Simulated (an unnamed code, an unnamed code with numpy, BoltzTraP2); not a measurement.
## BP: Seebeck coefficient, 600 K against p-type doping, fitted and tested on a withheld row

System: BP, 1 B and 1 P in the cell, space group F-43m. Cell as run: a = 3.209, b = 3.209, c = 3.209 Å, angles 60.0, 60.0, 60.0°, 2 atoms. From the study “BP: band edges, effective masses and transport”.

Method: DFT LDA, scalar-relativistic, plane waves, PAW (unnamed code). Settings shared by all rows: cutoff 420 eV, Gaussian occupations. Semilocal functionals usually give gaps that are too small, and light masses that are too light along with them. The cell is held at the given size, where this functional leaves a pressure of -5.2 GPa; gaps, masses and elastic constants belong to that cell. Without spin–orbit coupling the valence top is threefold; the coupling would split off one band and change the heavy-hole masses.

Boltzmann transport in rigid bands with a constant relaxation time, without phonon drag. Mean of the diagonal.

Results; the value marked ? is withheld:

```
p-type doping (cm⁻³)  Seebeck coefficient, 600 K (μV/K)
            1.000e17                              815.7
            1.000e18                              617.6
            3.000e18                                  ?
            1.000e19                              419.8
            3.000e19                              326.3
            1.000e20                              226.3
            3.000e20                              141.5
            1.000e21                               72.3
```

Choose a law, fit it, and give the withheld Seebeck coefficient, 600 K (p-type doping = 3.000e18 cm⁻³).

**Law.** For a non-degenerate semiconductor the Seebeck coefficient moves by (k/e) ln 10 = 198 μV/K for each decade of carriers, a straight line in log10 n. Only rows with |S| over 200 μV/K (a picked bound, near the onset of degeneracy) and past any maximum of |S| are used. In symbols, S = c0 + c1 log10 n, with Seebeck coefficient, 600 K in μV/K.

**Fit.** Least squares on 5 rows: the means are 18.6954 for log10 n and 481.14 for the value; the sums about the means are Sxx = 5.76362 and Sxy = -1134.28. So c1 = Sxy/Sxx = -196.8 and c0 = 481.14 − c1 × 18.6954 = 4160.39.

```
p-type doping (cm⁻³)  log10 n  computed     fit  computed − fit
            1.000e17       17     815.7  814.79            0.91
            1.000e18       18     617.6  617.99           -0.39
            1.000e19       19     419.8  421.19           -1.39
            3.000e19   19.477     326.3  327.32           -1.02
            1.000e20       20     226.3  224.39            1.91
```

The slope is -197 μV/K a decade, 99 % of the non-degenerate 198.

**Prediction.** At p-type doping = 3.000e18 cm⁻³, log10 n = 18.477, so the law predicts 524.12 μV/K. The computed value is 523.1 μV/K, 1.02 below the prediction (0.2 % of it). The row lies between fitted rows, so this is an interpolation. The miss is about equal to the rms residual of the fit, 1.23.

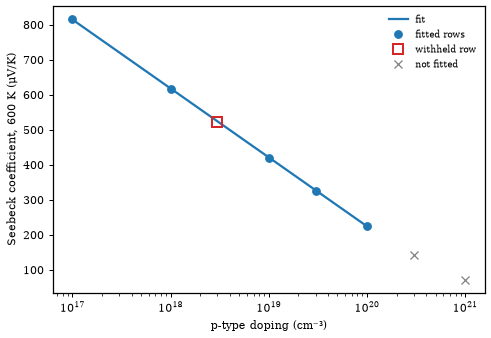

The rows, the fitted law and the withheld row.

Measured cost of this study's runs, whether or not they are used above (unnamed code, LDA, BP, 2 atoms, cutoff 420 eV), all on 2 threads of Arm Neoverse V1, shared host:

| run | k-mesh | dense mesh | runs | wall time |
| --- | --- | --- | --- | --- |
| SCF | 6×6×6 | – | 1 | 0.42 s |
| SCF | 10×10×10 | – | 2 | 0.92 to 1.1 s each |
| SCF, dense-mesh levels and bands, from a saved state | 10×10×10 | 24×24×24 | 1 | 5.4 s |
| SCF and states at listed k-points, from a saved state | 10×10×10 | – | 3 | 1.2 to 2.1 s each |

[Launcher and loader lines and one remark on files are left out of these logs.]

[Logs are printed without paths, hosts, clocks, repeated set-up lines and the standing remarks that a program may print on its own settings, such as how far it seeks lower states.]

[Hosts, paths, dates, database ids (printed as entryN), source tags and the programs' standing remarks are cut or masked in the printed files.]
